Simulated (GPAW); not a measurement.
# MnAu: a ladder in the plane-wave cutoff, part 2 of 2

Aim: see how far moments and order energies of MnAu move with the plane-wave cutoff, and what each rung costs.

GPAW 26.7.0; PBE; plane waves with GPAW's PAW setups, scalar-relativistic.

So far, largest spin moment in the augmentation sphere (μB): step 2 (rung 1 (250 eV), start ferro +) 3.76; step 4 (rung 2 (325 eV), start ferro +) 3.76; step 5 (rung 2 (325 eV), start antiferro q=(1/2,1/2,1/2) +-) 3.78; step 6 (rung 3 (400 eV), start ferro +) 3.77; step 7 (rung 3 (400 eV), start antiferro q=(1/2,1/2,1/2) +-) 3.79.

## 8. Rung 4 (500 eV), start ferro +

Contents of order1.py:

```python
import json
import numpy as np
from ase import Atoms
from ase.parallel import paropen, parprint
from gpaw import GPAW

atoms = Atoms(['Mn', 'Au'],
    cell=[[3.20775807, 0.0, 0.0],
         [0.0, 3.20775807, 0.0],
         [0.0, 0.0, 3.20775807]],
    scaled_positions=[[0.5, 0.5, 0.5],
         [0.0, 0.0, 0.0]],
    pbc=True,
    magmoms=[3.5, 0.0])
atoms.calc = GPAW(mode={'name': 'pw', 'ecut': 500},
    xc='PBE',
    kpts={'size': (8, 8, 8), 'gamma': True},
    occupations={'name': 'fermi-dirac', 'width': 0.1},
    convergence={'density': 1e-05, 'energy': 1e-05},
    maxiter=200,
    symmetry={'tolerance': 1e-4},
    txt='order1.txt')
e = atoms.get_potential_energy(force_consistent=True)
res = {'free_energy': e, 'energy_sigma0': atoms.get_potential_energy(), 'fermi_energy': atoms.calc.get_fermi_level()}
res['moments'] = atoms.get_magnetic_moments().tolist()
res['total'] = atoms.get_magnetic_moment()
parprint('site moments (muB):', np.round(res['moments'], 3))
parprint(f"total moment: {res['total']:.3f} muB")
parprint(f'free energy: {e:.6f} eV')
atoms.calc.write('order1.gpw')
with paropen('results.json', 'w') as f:
    json.dump(res, f)
```

On the command line:

```
$ OMP_NUM_THREADS=1 mpirun -n 2 gpaw python order1.py > order1.log
```

Log:

```text
site moments (muB): [3.767 0.064]
total moment: 4.037 muB
free energy: -12.841008 eV

--- order1.txt ---
Input parameters:
  mode=PW(ecut=500),
  convergence={'density': 1e-05, 'energy': 1e-05},
  kpts=MonkhorstPack(size=(8, 8, 8), gamma=True),
  maxiter=200,
  occupations=Occupations(name='fermi-dirac', width=0.1),
  symmetry=Symmetry(tolerance=0.0001),
  xc=XC(name='PBE')

Diagonalizing LCAO Hamiltonian
[...]
|          8 |         4.492 |     1.000 |         4.854 |     1.000 |
[...]
|         17 |        15.098 |     0.000 |        15.542 |     0.000 |
|         18 |        20.401 |     0.000 |        21.621 |     0.000 |
|         19 |        22.158 |     0.000 |        23.286 |     0.000 |
|        ... |               |           |               |           |
|         21 |        32.920 |     0.000 |        33.524 |     0.000 |

No gap
No difference between direct/indirect transitions

[key lines of the parts left out:]
Free energy:     -12.841008
Converged in 13 steps
dipole moment: (-11.143417, -11.143417, -11.143417)  # |e|*Ang
Fermi level: 8.861
```

The job ended after 17 s (2 MPI ranks of Arm Neoverse V2, shared host; peak memory 0.36 GiB; 34 s of CPU time).

Read from the output:

| Item | Value |
| --- | --- |
| magnetization | 4.037 μB |
| final state | ferromagnetic |
| largest moment | 3.767 μB |

The largest moment is that of rung 3, at 1.6 times its CPU time.

## 9. Rung 4 (500 eV), start antiferro q=(1/2,1/2,1/2) +-

Contents of order2.py:

```python
import json
import numpy as np
from ase import Atoms
from ase.parallel import paropen, parprint
from gpaw import GPAW

atoms = Atoms(['Mn', 'Mn', 'Au', 'Au'],
    cell=[[6.41551614, 0.0, 0.0],
         [3.20775807, 3.20775807, 0.0],
         [3.20775807, 0.0, 3.20775807]],
    scaled_positions=[[0.75, 0.5, 0.5],
         [0.25, 0.5, 0.5],
         [0.0, 0.0, 0.0],
         [0.5, 0.0, 0.0]],
    pbc=True,
    magmoms=[3.5, -3.5, 0.0, 0.0])
atoms.calc = GPAW(mode={'name': 'pw', 'ecut': 500},
    xc='PBE',
    kpts={'size': (4, 8, 8), 'gamma': True},
    occupations={'name': 'fermi-dirac', 'width': 0.1},
    convergence={'density': 1e-05, 'energy': 1e-05},
    maxiter=200,
    symmetry={'tolerance': 1e-4},
    txt='order2.txt')
e = atoms.get_potential_energy(force_consistent=True)
res = {'free_energy': e, 'energy_sigma0': atoms.get_potential_energy(), 'fermi_energy': atoms.calc.get_fermi_level()}
res['moments'] = atoms.get_magnetic_moments().tolist()
res['total'] = atoms.get_magnetic_moment()
parprint('site moments (muB):', np.round(res['moments'], 3))
parprint(f"total moment: {res['total']:.3f} muB")
parprint(f'free energy: {e:.6f} eV')
atoms.calc.write('order2.gpw')
with paropen('results.json', 'w') as f:
    json.dump(res, f)
```

On the command line:

```
$ OMP_NUM_THREADS=1 mpirun -n 2 gpaw python order2.py > order2.log
```

Log:

```text
UserWarning: Initial realspace grid (35,24,24) inconsistent with symmetries.
UserWarning: Initial realspace grid (35,24,24) inconsistent with symmetries.
UserWarning: Using symmetrized grid: (35,35,35).

UserWarning: Using symmetrized grid: (35,35,35).

site moments (muB): [ 3.79 -3.79 -0.   -0.  ]
total moment: -0.000 muB
free energy: -25.862611 eV

--- order2.txt ---
Input parameters:
  mode=PW(ecut=500),
[...]
|         19 |         5.898 |     1.000 |         5.898 |     1.000 |
[...]
|         29 |        12.062 |     0.000 |        12.062 |     0.000 |
|         30 |        15.195 |     0.000 |        15.195 |     0.000 |
|         31 |        15.195 |     0.000 |        15.195 |     0.000 |
|        ... |               |           |               |           |
|         35 |        15.222 |     0.000 |        15.222 |     0.000 |

No gap
No difference between direct/indirect transitions

[key lines of the parts left out:]
Free energy:     -25.862611
Converged in 13 steps
dipole moment: (-66.936029, -22.312000, -22.312000)  # |e|*Ang
Fermi level: 8.789
```

Run time: 2.3 min. Hardware: 2 MPI ranks; peak memory 0.68 GiB; 4.6 min of CPU time.

This step gave:

| Item | Value |
| --- | --- |
| magnetization | 0 μB |
| final state | antiferromagnetic |
| largest moment | 3.790 μB |

This start lies -90.3 meV a seeded atom from the first, a change of +0.1 meV since rung 3; its largest moment is 3.79 μB.

## 10. Rung 5 (650 eV), start ferro +

order1.py is the script of step 8 with these lines changed:

```diff
@@ -14,3 +14,3 @@
     magmoms=[3.5, 0.0])
-atoms.calc = GPAW(mode={'name': 'pw', 'ecut': 500},
+atoms.calc = GPAW(mode={'name': 'pw', 'ecut': 650},
     xc='PBE',
```

On the command line:

```
$ OMP_NUM_THREADS=1 mpirun -n 2 gpaw python order1.py > order1.log
```

Log:

```text
site moments (muB): [3.767 0.064]
total moment: 4.037 muB
free energy: -12.848837 eV

--- order1.txt ---
Input parameters:
  mode=PW(ecut=650),
  convergence={'density': 1e-05, 'energy': 1e-05},
  kpts=MonkhorstPack(size=(8, 8, 8), gamma=True),
  maxiter=200,
  occupations=Occupations(name='fermi-dirac', width=0.1),
  symmetry=Symmetry(tolerance=0.0001),
  xc=XC(name='PBE')

Diagonalizing LCAO Hamiltonian
[...]
|          8 |         4.491 |     1.000 |         4.854 |     1.000 |
[...]
|         17 |        15.098 |     0.000 |        15.542 |     0.000 |
|         18 |        20.400 |     0.000 |        21.621 |     0.000 |
|         19 |        22.157 |     0.000 |        23.285 |     0.000 |
|        ... |               |           |               |           |
|         21 |        32.920 |     0.000 |        33.523 |     0.000 |

No gap
No difference between direct/indirect transitions

[key lines of the parts left out:]
Free energy:     -12.848837
Converged in 13 steps
dipole moment: (-11.143804, -11.143804, -11.143804)  # |e|*Ang
Fermi level: 8.861
```

The job ended after 17 s (2 MPI ranks; peak memory 0.39 GiB; 33 s of CPU time).

Numbers from this step:

| Item | Value |
| --- | --- |
| magnetization | 4.037 μB |
| final state | ferromagnetic |
| largest moment | 3.767 μB |

The largest moment is that of rung 4, at 0.96 times its CPU time.

## 11. Rung 5 (650 eV), start antiferro q=(1/2,1/2,1/2) +-

order2.py is the script of step 9 with these lines changed:

```diff
@@ -16,3 +16,3 @@
     magmoms=[3.5, -3.5, 0.0, 0.0])
-atoms.calc = GPAW(mode={'name': 'pw', 'ecut': 500},
+atoms.calc = GPAW(mode={'name': 'pw', 'ecut': 650},
     xc='PBE',
```

On the command line:

```
$ OMP_NUM_THREADS=1 mpirun -n 2 gpaw python order2.py > order2.log
```

Log:

```text
UserWarning: Initial realspace grid (40,27,27) inconsistent with symmetries.
UserWarning: Initial realspace grid (40,27,27) inconsistent with symmetries.
UserWarning: Using symmetrized grid: (40,40,40).

UserWarning: Using symmetrized grid: (40,40,40).

site moments (muB): [ 3.79 -3.79 -0.   -0.  ]
total moment: -0.000 muB
free energy: -25.878109 eV

--- order2.txt ---
Input parameters:
  mode=PW(ecut=650),
[...]
|         19 |         5.898 |     1.000 |         5.898 |     1.000 |
[...]
|         29 |        12.062 |     0.000 |        12.062 |     0.000 |
|         30 |        15.195 |     0.000 |        15.195 |     0.000 |
|         31 |        15.195 |     0.000 |        15.195 |     0.000 |
|        ... |               |           |               |           |
|         35 |        15.222 |     0.000 |        15.222 |     0.000 |

No gap
No difference between direct/indirect transitions

[key lines of the parts left out:]
Free energy:     -25.878109
Converged in 13 steps
dipole moment: (-66.938327, -22.312769, -22.312769)  # |e|*Ang
Fermi level: 8.789
```

It took 3 min on 2 MPI ranks; peak memory 0.87 GiB; 5.9 min of CPU time.

Numbers from this step:

```yaml
magnetization: 0 μB
final_state: antiferromagnetic
largest_moment: 3.790 μB
```

This start lies -90.2 meV a seeded atom from the first, a change of +0.1 meV since rung 4; its largest moment is 3.79 μB.

## 12. Rung 6 (800 eV), start ferro +

order1.py is the script of step 10 with these lines changed:

```diff
@@ -14,3 +14,3 @@
     magmoms=[3.5, 0.0])
-atoms.calc = GPAW(mode={'name': 'pw', 'ecut': 650},
+atoms.calc = GPAW(mode={'name': 'pw', 'ecut': 800},
     xc='PBE',
```

On the command line:

```
$ OMP_NUM_THREADS=1 mpirun -n 2 gpaw python order1.py > order1.log
```

Log:

```text
site moments (muB): [3.767 0.064]
total moment: 4.037 muB
free energy: -12.863082 eV

--- order1.txt ---
Input parameters:
  mode=PW(ecut=800),
  convergence={'density': 1e-05, 'energy': 1e-05},
  kpts=MonkhorstPack(size=(8, 8, 8), gamma=True),
  maxiter=200,
  occupations=Occupations(name='fermi-dirac', width=0.1),
  symmetry=Symmetry(tolerance=0.0001),
  xc=XC(name='PBE')

Diagonalizing LCAO Hamiltonian
[...]
|          8 |         4.491 |     1.000 |         4.853 |     1.000 |
[...]
|         17 |        15.098 |     0.000 |        15.542 |     0.000 |
|         18 |        20.399 |     0.000 |        21.620 |     0.000 |
|         19 |        22.156 |     0.000 |        23.283 |     0.000 |
|        ... |               |           |               |           |
|         21 |        32.919 |     0.000 |        33.522 |     0.000 |

No gap
No difference between direct/indirect transitions

[key lines of the parts left out:]
Free energy:     -12.863082
Converged in 13 steps
dipole moment: (-11.145609, -11.145609, -11.145609)  # |e|*Ang
Fermi level: 8.860
```

The job ended after 27 s (2 MPI ranks; peak memory 0.41 GiB; 53 s of CPU time).

This step gave:

| Property | Result |
| --- | --- |
| magnetization | 4.037 μB |
| final state | ferromagnetic |
| largest moment | 3.767 μB |

The largest moment is that of rung 5, at 1.6 times its CPU time.

## 13. Rung 6 (800 eV), start antiferro q=(1/2,1/2,1/2) +-

order2.py is the script of step 11 with these lines changed:

```diff
@@ -16,3 +16,3 @@
     magmoms=[3.5, -3.5, 0.0, 0.0])
-atoms.calc = GPAW(mode={'name': 'pw', 'ecut': 650},
+atoms.calc = GPAW(mode={'name': 'pw', 'ecut': 800},
     xc='PBE',
```

On the command line:

```
$ OMP_NUM_THREADS=1 mpirun -n 2 gpaw python order2.py > order2.log
```

Log:

```text
UserWarning: Initial realspace grid (42,30,30) inconsistent with symmetries.
UserWarning: Initial realspace grid (42,30,30) inconsistent with symmetries.
UserWarning: Using symmetrized grid: (42,42,42).

UserWarning: Using symmetrized grid: (42,42,42).

site moments (muB): [ 3.79 -3.79 -0.   -0.  ]
total moment: -0.000 muB
free energy: -25.906584 eV

--- order2.txt ---
Input parameters:
  mode=PW(ecut=800),
[...]
|         19 |         5.897 |     1.000 |         5.897 |     1.000 |
[...]
|         29 |        12.062 |     0.000 |        12.062 |     0.000 |
|         30 |        15.194 |     0.000 |        15.194 |     0.000 |
|         31 |        15.194 |     0.000 |        15.194 |     0.000 |
|        ... |               |           |               |           |
|         35 |        15.222 |     0.000 |        15.222 |     0.000 |

No gap
No difference between direct/indirect transitions

[key lines of the parts left out:]
Free energy:     -25.906584
Converged in 13 steps
dipole moment: (-66.949114, -22.316363, -22.316363)  # |e|*Ang
Fermi level: 8.788
```

Elapsed: 3.9 min, on 2 MPI ranks; peak memory 1 GiB.

Numbers from this step:

```yaml
magnetization: 0 μB
final_state: antiferromagnetic
largest_moment: 3.790 μB
```

This start lies -90.2 meV a seeded atom from the first, a change of +0.0 meV since rung 5; its largest moment is 3.79 μB.

## 14. The rungs together

Ladder, by row:

```tsv
rung	cutoff (eV)	state from the first start	state from the second start	second less first (meV a seeded atom)	moment, first (μB)	moment, second (μB)	CPU time (s)
1	250	ferromagnetic	antiferromagnetic	-91.97	3.756	3.78	99.78
2	325	ferromagnetic	antiferromagnetic	-90.75	3.76	3.784	162.9
3	400	ferromagnetic	antiferromagnetic	-90.36	3.765	3.789	186.2
4	500	ferromagnetic	antiferromagnetic	-90.3	3.767	3.79	308.7
5	650	ferromagnetic	antiferromagnetic	-90.22	3.767	3.79	386.7
6	800	ferromagnetic	antiferromagnetic	-90.21	3.767	3.79	523.5
```

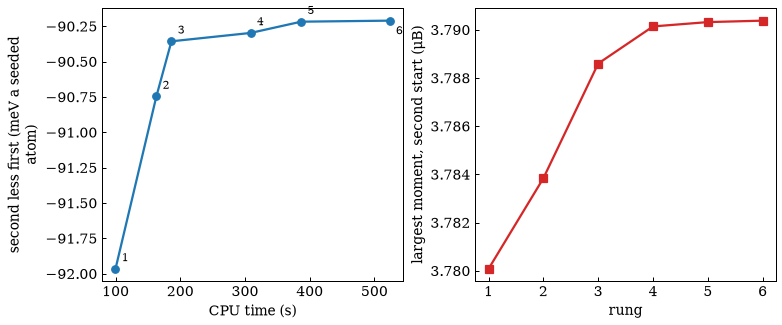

Result against cost, rungs numbered as in the table, and the moment by rung.

## 15. What came out

```yaml
range_of_the_moment_in_the_table_second_start: 3.78 to 3.79 μB
range_of_cpu_time: 100 s to 8.7 min
range_of_the_energy_difference: -92.0 to -90.2 meV a seeded atom
first_rung_from_which_all_stay_within_4p5_mev_of_the_last: 1
```

From rung 1 on the result stays within 1.8 meV of the last rung, inside the margin of 4.5 meV set for it, at 19 % of the last rung's cost. The second start ends lower on every rung of the table; whether functional and cell give the true order is another question.

[Logs and program files are shortened in this print: banners, set-up blocks, solver, clock and traceback lines can be left out without a mark of their own.]

[Logs are printed without paths, hosts, clocks, repeated set-up lines and the standing remarks that a program may print on its own settings, such as how far it seeks lower states.]

[Hosts, paths, dates, database ids (printed as entryN), source tags and the programs' standing remarks are cut or masked in the printed files.]

[Where a cell is said to come from a database of computed structures, the database is the Materials Project.]
